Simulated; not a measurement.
# Infrared lines of LiBr

LiBr in the hexagonal space group P6₃mc, with a = 4.046 Å and c = 6.483 Å. The modes were computed with LDA by linear response, at the computed lattice constants. Each line is drawn with a width of 12 cm⁻¹, chosen for the plot; the lines are those of transverse modes, and the longitudinal ones of polar modes lie higher.

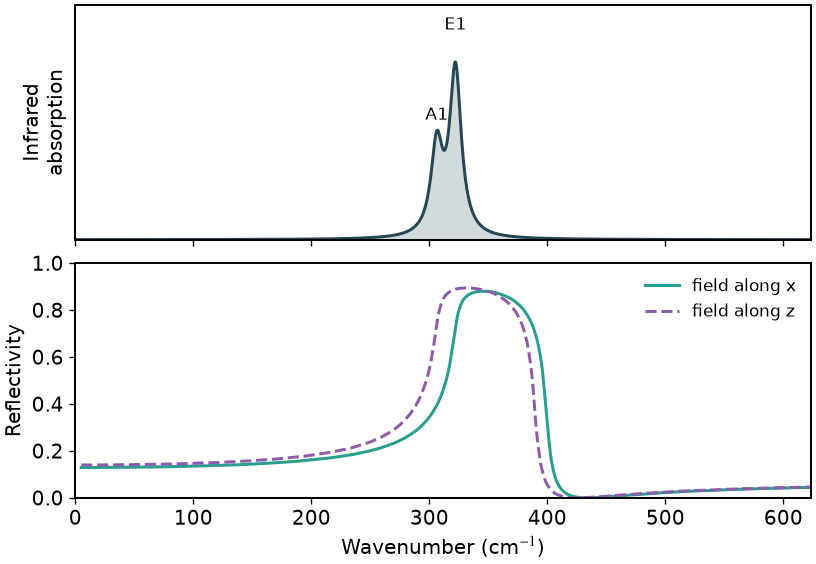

## Exercises

1. At which wavenumber is the strongest infrared line?
2. How many lines does the infrared spectrum show, counting those above 3 % of the strongest?

## Answers

1. 322.1 cm⁻¹.
2. Two, although there are 9 optical modes at the zone centre.

| frequency (cm⁻¹) | modes | infrared (strongest = 100) |
| --- | --- | --- |
| 42.2 | 2 | 0 |
| 115.8 | 1 | 0 |
| 306.3 | 1 | 53 |
| 319.0 | 2 | 0 |
| 322.1 | 2 | 100 |
| 358.4 | 1 | 0 |

With the field along x more than 80 % of the light is reflected from about 325 to 380 cm⁻¹: the reststrahlen band. The reflectivity treats each mode as an oscillator whose damping is assumed to be 2 % of its frequency.

This is not the usual form of LiBr, which has the space group Fm3̄m.

Measured cost: 29 s on 2 threads of Arm Neoverse V2, shared host (DFPT phonons, LDA, LiBr, 4 atoms, k-mesh 6×6×4, cutoff 420 eV).
